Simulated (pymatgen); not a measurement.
# X-ray and neutron powder patterns of Ti₃Al₅

Ti₃Al₅, tetragonal, space group P4/mmm (No. 123), a = 3.895 Å and c = 8.326 Å (computed by DFT). Both patterns were computed from this one structure by kinematic theory, for X-rays of 0.8266 Å and neutrons of 1.5402 Å (nuclear scattering alone). The axis d doesn’t depend on the wavelength, so lines of the same planes stand at the same place.

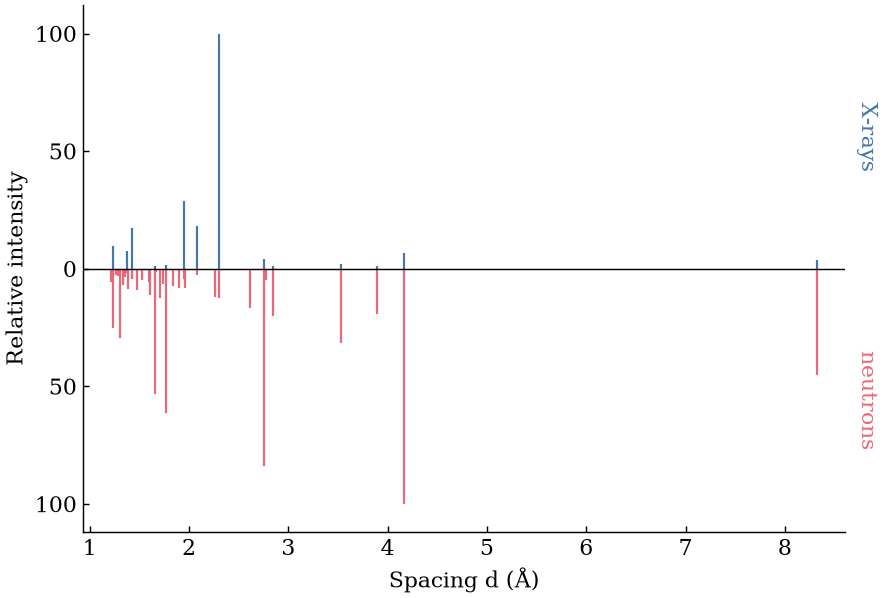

In the range that both cover, (112) (d = 2.297 Å) is the strongest line with X-rays and (002) (d = 4.163 Å) with neutrons. (002) goes from 7 % with X-rays to 100 % with neutrons. (112) goes from 100 % with X-rays to 13 % with neutrons. X-rays scatter from electrons, so Ti with 22 of them outweighs Al with 13, and the atoms' scattering falls off towards small d. Neutrons scatter from nuclei, without such a fall-off, and with scattering lengths that have nothing to do with the number of electrons: −3.4 fm for Ti and 3.4 fm for Al. The negative sign of Ti means a phase opposite to that of the other nuclei. The X-ray pattern was computed with B factors of 1.6 to 1.7 Å², the neutron pattern with B factors of 1.8 to 1.9 Å². Both patterns are scaled to their strongest line in the range shown; lines under about 1 % are missing. The run says nothing on whether this crystal structure is the stable one.

Run times and hardware (pymatgen, Ti3Al5), all on 1 thread of Arm Neoverse V1, shared host:

| run | wall time |
| --- | --- |
| X-ray powder pattern | 1.5 s |
| neutron powder pattern | 1.7 s |
